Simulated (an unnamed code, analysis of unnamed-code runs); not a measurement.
# Formation energy and levels of the vacancy V_S (site 2) in SrAl2S4 (Cccm)

Charge states of V_S (site 2) in SrAl2S4 (Cccm), set against the band edges. Model: a cell of 126 host atoms with 1 S taken out.

Main program and level: unnamed code; place-levels on PBEsol runs: charge-transition levels and formation energies with image-charge correction and potential alignment at the atomic sites.

### 1. The structure

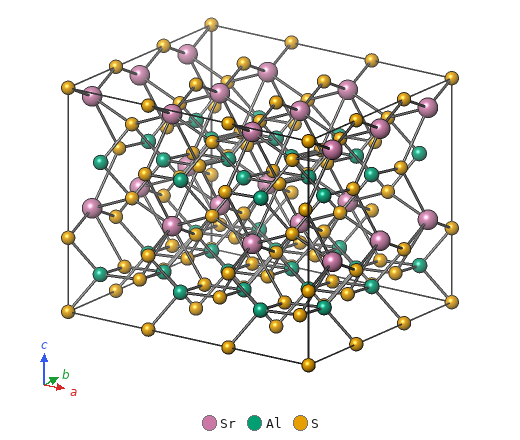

The starting structure, seen slightly off an axis (strontium pink, aluminium teal, sulfur orange). Bonds to atoms that aren't drawn are left out. Some periodic images of atoms are drawn too.

The cell holds 125 atoms: 18 Sr, 36 Al and 71 S. Its edges and angles: a = 17.905 Å, b = 17.905 Å, c = 10.415 Å, α = 90.0°, β = 90.0°, γ = 120.6°. It derives from SrAl2S4 (space group Cccm). Nearest the centre at fractional (0.333, 0.500, 0.835): Al17 at 2.27 Å, Al60 at 2.27 Å, Sr58 at 3.11 Å, Sr16 at 3.11 Å, S68 at 3.44 Å, S27 at 3.45 Å, S82 at 3.45 Å, S21 at 3.75 Å.

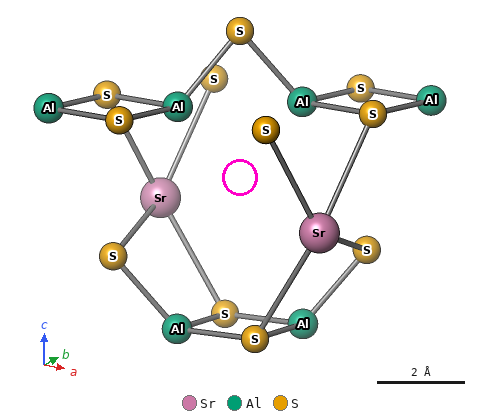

The atoms within 5 Å of the centre. A ring marks the centre wherever it is empty.

Screening for the image-charge correction: ε∞ = (5.15, 4.65, 4.64), ε0 = (9.32, 8.46, 7.92), from a response run on this crystal (DFPT, PBEsol) at that run's own cell.

The cell's shortest repeat is 10.4 Å.

### 2. Charge states

Levels follow from differences of total energies between charge states, each relaxed by itself.

Random displacements of about 0.08 Å break the site symmetry at the start, so that the relaxation can reach a distorted minimum if there is one. Forces are taken at the zone centre alone. The cell holds 1 electron fewer than the neutral one, with a uniform background that keeps it neutral on the whole. The electron count is odd, so at least one spin is unpaired; this run locks the moment at 1 μB.

The sampling was tested on the host first: at the k-points planned (1x1x1 Gamma-centred) its energy lies 0.012 eV an atom from the dense-mesh value, under the bound of 0.02 eV set for this test; that bounds the host's error, not the defect's.

One of the inputs; charge, spin and start change from state to state.

qp1_M1.relax_smeared/input.yaml reads:

```yaml
crystal:
  lattice:
    - [2.95854282, -5.18340855, 0.0]
    - [2.95854282, 5.18340855, 0.0]
    - [0.0, 0.0, 10.41477452]
  atoms:
    - { symbol: Sr, position: [0.5, 0.5, 0.25] }
    - { symbol: Sr, position: [0.5, 0.5, 0.75] }
    - { symbol: Al, position: [0.76278122, 0.23962736, 0.0] }
    - { symbol: Al, position: [0.23721878, 0.76037264, 0.0] }
    - { symbol: Al, position: [0.76037264, 0.23721878, 0.5] }
    - { symbol: Al, position: [0.23962736, 0.76278122, 0.5] }
    - { symbol: S, position: [0.35272769, 0.18213433, 0.0] }
    - { symbol: S, position: [0.64727231, 0.81786567, 0.0] }
    - { symbol: S, position: [0.81786567, 0.64727231, 0.5] }
    - { symbol: S, position: [0.18213433, 0.35272769, 0.5] }
    - { symbol: S, position: [0.5, 0.0, 0.33486192] }
    - { symbol: S, position: [0.0, 0.5, 0.16513808] }
    - { symbol: S, position: [0.5, 0.0, 0.66513808] }
    - { symbol: S, position: [0.0, 0.5, 0.83486192] }
  supercell: [3, 3, 1]
  defects: [{ vacancy: 69 }]
total_charge: 1
basis:
  ecutwfc: 420
  xc_grid: 2
hamiltonian:
  xc: pbesol
kpoints:
  mp_grid: { grid: [1, 1, 1] }
magnetization:
  spin_polarized: true
  initial_magnetization: 1
  spin_locking: { lock_magnetization: hard }
scf:
  occupations: { method: fermi_dirac, width: 0.01 }
  max_iter: 60
output:
  forces: true
  charged_corrections: { epsilon: [5.15, 4.65, 4.64], static_epsilon: [9.32, 8.46, 7.92] }
relax:
  f_tol: 0.01
  max_steps: 80
  random_displacement: { amplitude: 0.08, seed: 7 }
checkpoint:
  write: "../qp1_M1.relax_smeared.run"
  compress: false
  write_wavefunctions: true
  write_every: 100000
```

Run with:

```
> dft run input.yaml --threads 4 --pin off --max-ram 7536MiB --backend cpu --events-out ev --progress --plain --runs-dir out
```

The run of this state that the levels use, under PBEsol:

qp1_M1.point/input.yaml reads:

```yaml
crystal:
  checkpoint: "../qp1_M1.relax_smeared.run"
  host: checkpoint
total_charge: 1
basis:
  ecutwfc: 420
  xc_grid: 2
hamiltonian:
  xc: pbesol
kpoints:
  mp_grid: { grid: [1, 1, 1] }
magnetization:
  spin_polarized: true
  initial_magnetization: 1
  spin_locking: { lock_magnetization: hard }
scf:
  occupations: { method: fermi_dirac, width: 0.01 }
  max_iter: 60
output:
  forces: true
  eigenvalues: true
  charged_corrections:
    epsilon: [5.15, 4.65, 4.64]
    static_epsilon: [9.32, 8.46, 7.92]
    defect_position: [0.333333, 0.5, 0.834862]
  eigenstates: { localisation: true }
  populations: true
  efg: {}
  band_densities: [{ bands: [v1, v1] }, { bands: [c1, c1] }]
  write_density: true
  write_potential: true
  volumetric_format: npy
  elf: true
checkpoint:
  read: "../qp1_M1.relax_smeared.run"
  write: "../qp1_M1.point.run"
  compress: false
  write_wavefunctions: false
  write_every: 100000
```

Relaxations under PBEsol at the zone centre alone; times on 4 threads of Intel Xeon 6975P-C (Granite Rapids), shared host:

| charge | moment (μB) | occupations | outcome | steps | largest displacement against the far atoms (Å) | time |
| --- | --- | --- | --- | --- | --- | --- |
| +1 | 1 | fermi-dirac | converged | 5 | 0.17 | 3.4 min |
| 0 | 0 | fermi-dirac | converged | 6 | 0.19 | 86 s |

Single points under PBEsol at the zone centre alone; times on 4 threads of Intel Xeon 6975P-C (Granite Rapids), shared host:

| charge | moment (μB) | occupations | outcome | time |
| --- | --- | --- | --- | --- |
| +1 | 1 | fermi-dirac | converged | 49 s |
| 0 | 0 | fermi-dirac | converged | 19 s |

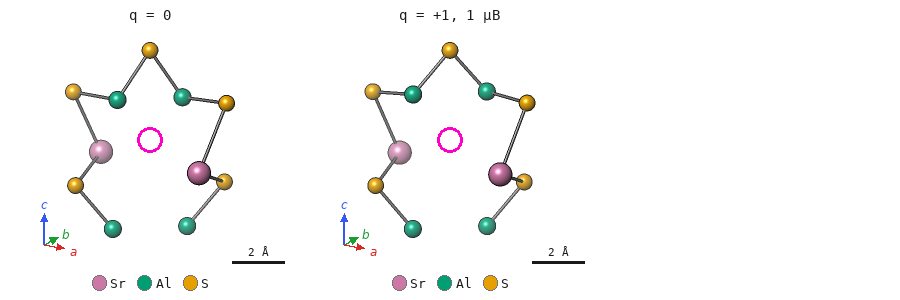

The structures near the centre after relaxation with PBEsol, by charge. A ring marks the centre wherever it is empty.

Distances (Å) from the ideal centre to the nearest atoms after relaxation with PBEsol:

| charge | moment (μB) | 1. | 2. | 3. | 4. | 5. | 6. |
| --- | --- | --- | --- | --- | --- | --- | --- |
| 0 | 0 | Al 2.10 | Al 2.11 | Sr 3.19 | Sr 3.20 | S 3.40 | S 3.41 |
| +1 | 1 | Al 2.38 | Al 2.39 | Sr 3.27 | Sr 3.27 | S 3.40 | S 3.40 |

### 3. Placing the levels, PBEsol

A charged cell interacts with its images and the background, and its potential has another zero than the host's. place-levels removes the first by a point-charge model, screened by the static dielectric constant since the ions have relaxed around the charge, and the second by comparing potentials at atoms far from the defect.

The host is a run of the defect-free crystal in the same cutoffs, grids and k-points, so that basis and sampling errors cancel in part in the differences. The host is run in a cell of 14 atoms on a matching mesh. Its band edges are searched through the zone by a band path, so the gap is smaller than, or equal to, that on the mesh. Chemical potentials are energies per atom of S (S12 rings, Pnnm, not the stable S8 form), run with the same functional and cutoff.

levels.point.yaml reads:

```yaml
host:
  run: host.point.run
states: [qp1_M1.point.run, q0.point.run]
geometry_from:
  qp1_M1.point.run: qp1_M1.relax_smeared.run
  q0.point.run: q0.relax_smeared.run
  host.point.run: host.relax.run
chemical_potentials:
  S:
    energy: -884.879081
    dataset: "<sha256 of the dataset>"
epsilon: [5.15, 4.65, 4.64]
static_epsilon: [9.32, 8.46, 7.92]
vertical:
  - { from: qp1_M1.point.run, to: qp1_M1.point_neutral.run }
```

Run with:

```
> dft place-levels levels.point.yaml -- --threads 4 --pin off --max-ram 7536MiB
```

Numbers of over 12 decimals in the logs are rounded to 6 here.

The log of the run:

```text
[... repeated set-up lines and file paths are left out, and long positions are rounded to six places ...]
(+1/0) 1.013 eV above the valence edge, 2.783 eV under the conduction edge
formation energy of charge +1: +2.383 eV with the Fermi level at the valence edge
formation energy of charge 0: +3.396 eV with the Fermi level at the valence edge
vertical +1 to 0: no energy, since no alignment is typed
  the change from vertical[0].from (qp1_M1.point.run) to vertical[0].to (qp1_M1.point_neutral.run): by its potential at epsilon [5.15, 4.65, 4.64] it stands at 0.333 0.500 0.963, with an rms radius of about 1.8 Å (1.3 1.0 0.5 Å across the planes of the cell's [...]
  edges by pbesol, gap 3.797 eV; the host is sampled to repeats of 10.41 Å
  the defect's cells are sampled to repeats of 10.41 Å, like sampling
  charge +1: -144757.6716 eV with its correction of +0.081 eV, at epsilon [9.32, 8.46, 7.92], aligned at sites: -0.0784 eV, mean over 106 atomic sites at or beyond 5.21 Å from the host's site at [0.3333, 0.5000, 0.8351] by the defect at [0.3333, 0.5000, [...]
  charge 0: +0.000 eV for its dipole among its images, +0.000 omitted
  of states[0] (qp1_M1.point.run): its only k-point is the zone centre, where a defect's energies can be off by tenths of an eV or more: see "From the zone centre to a mesh" in the quickstart
  of states[1] (q0.point.run): its only k-point is the zone centre, where a defect's energies can be off by tenths of an eV or more: see "From the zone centre to a mesh" in the quickstart; [...]
  of vertical[0].from (qp1_M1.point.run): its only k-point is the zone centre, where a defect's energies can be off by tenths of an eV or more: see "From the zone centre to a mesh" in the quickstart
  of vertical[0].to (qp1_M1.point_neutral.run): its only k-point is the zone centre, where a defect's energies can be off by tenths of an eV or more: see "From the zone centre to a mesh" in the quickstart
```

The job ended after 0.21 s (4 threads of Intel Xeon 6975P-C (Granite Rapids), shared host).

Levels between the charges placed, in eV above the valence top:

|  | gap (eV) | (+1/0) |
| --- | --- | --- |
| PBEsol | 3.80 | 1.01 |

Corrections by state:

| charge | moment (μB) | image terms and alignment (eV) | band filling (eV) | ε used | over the lowest of its charge, as the program ranks them, band filling apart (eV) |
| --- | --- | --- | --- | --- | --- |
| +1 | 1.0 | 0.081 | - | principal values (7.92, 8.46, 9.32) | 0.000 |
| 0 | 0.0 | 0.000 | - | - | 0.000 |

The charged structures listed were also run neutral, and place-levels reads from each pair, by the potential or the spins, how wide the charge is by which they differ; that can be the carrier of either run.

| charge | rms radius (Å) | spread where it is widest against the cell (Å) | wide from (Å) | reading |
| --- | --- | --- | --- | --- |
| +1 | 1.8 | 1.33 | 2.67 | narrow |

The neutral runs of these pairs need not share the spin of the lowest neutral state, and very wide values only mean spread over the cell.

From the program's caveats on the states, each cut to its opening words:

- charge +1 (1 μB), 0: its only k-point is the zone centre, where a defect's energies can be off by tenths of an eV or more
- charge 0: its displacements don't fall off away from the defect: farther atoms stand 0.013 Å off the host's places

Chemical potentials of the elements' reference phases, run alike. Formation energy by charge state (elemental references; gap 3.80 eV):

| charge | at valence top (eV) | at conduction bottom (eV) | correction included (eV) |
| --- | --- | --- | --- |
| +1 | 2.38 | 6.18 | 0.08 |
| 0 | 3.40 | 3.40 | 0.00 |

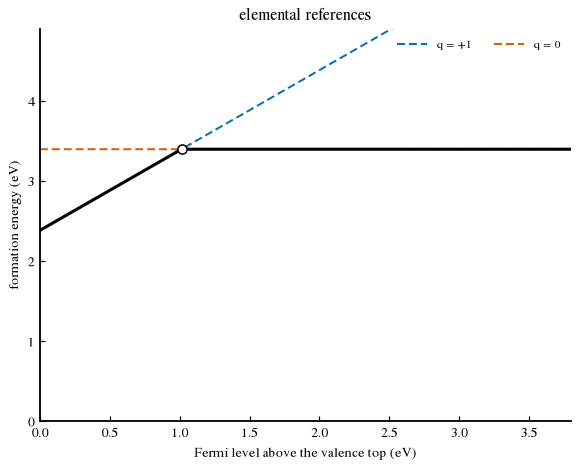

Formation energy against Fermi level; the thick line follows the lowest charge state and circles mark the transition levels.

### 4. What came out

| Item | Value |
| --- | --- |
| gap of the host | 3.80 eV (PBEsol) |
| level (plus 1/0) | 1.01 eV above the valence top |
| lowest of the charges placed, just above the valence top (0.02 eV) | +1 |
| lowest of the charges placed, just below the conduction bottom (0.02 eV) | 0 |
| lowest formation energy at mid-gap of the charges run, elemental references | 3.40 eV |

**Reading.** Of the charges placed (0 and +1), the lowest changes at 1.01 eV (+1/0) above the valence top, in a gap of 3.80 eV. Charges above +1 and below 0 were not placed, so these runs say nothing of levels that involve them. States placed: +1 at 1 μB; 0 at 0 μB. Other spin states or structures, where not listed, weren't placed. What this leaves open: sampling at the zone centre alone can move energies of charged and open-shell states by tenths of an eV or more in cells of this size; PBEsol makes the gap too small and tends to spread out bound carriers.

[Logs are printed without paths, hosts, clocks, repeated set-up lines and the standing remarks that a program may print on its own settings, such as how far it seeks lower states.]

[Hosts, paths, dates, database ids (printed as entryN), source tags and the programs' standing remarks are cut or masked in the printed files.]

[Where a table of states has a column of steps, it counts the stored structures, which are thinned; the runs took as many ionic steps or more.]

[A defect's name tells the site on which it was built; relaxed atoms can leave that site.]

[For some hosts the program warned that the k-mesh of the response run may be too coarse for force constants and the static dielectric constant; such warnings are not shown here.]
